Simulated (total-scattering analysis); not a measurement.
# Liquid Cu₀.₅₅Au₀.₄₅: G(r) peak by peak

500 atoms of liquid Cu₀.₅₅Au₀.₄₅ at 1750 K were simulated by classical molecular dynamics, EAM universal-3 functions (Foiles, Baskes and Daw, Phys. Rev. B 33, 7983 (1986)). The density is 12.58 g/cm³. All curves are averages over 5.2 ps.

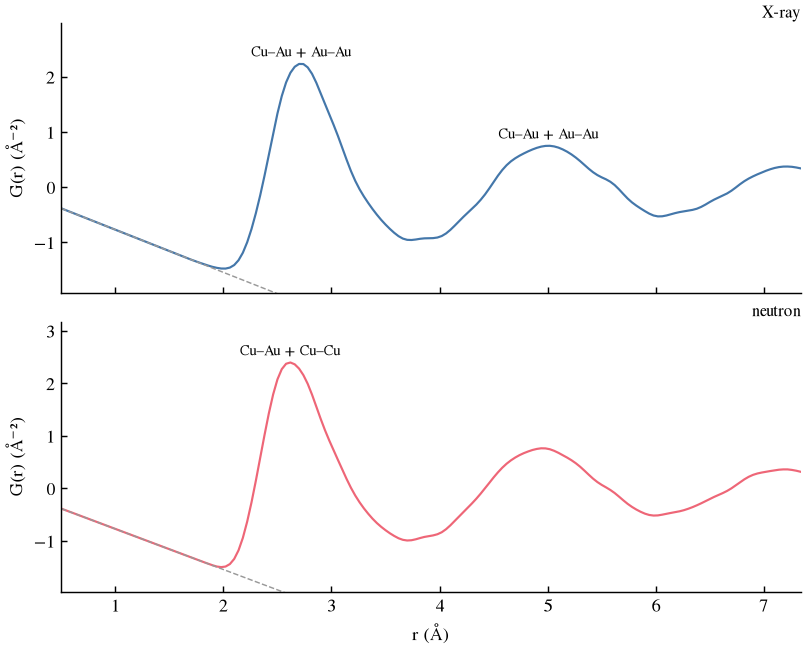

In the X-ray curve the peak at 2.72 Å comes mainly from Cu–Au and Au–Au pairs together and that at 5.01 Å from Cu–Au and Au–Au pairs together. In the neutron curve the peak at 2.62 Å comes mainly from Cu–Au and Cu–Cu pairs together. X-rays bring out Au–Au (47 % of their weight at Q = 0, 20 % for neutrons), neutrons Cu–Cu (30 % against 10 %). The dashed line is −4πρ₀r, with 0.0616 atoms per Å³; G(r) runs along it at small r, where there are no pairs. The curves include the broadening of a measurement up to Q = 30 Å⁻¹ with a Lorch window.

Measured cost: 21 s on 1 thread of Arm Neoverse V1, shared host (LAMMPS, dynamics of 29500 steps in all, Cu277Au223, 500 atoms).
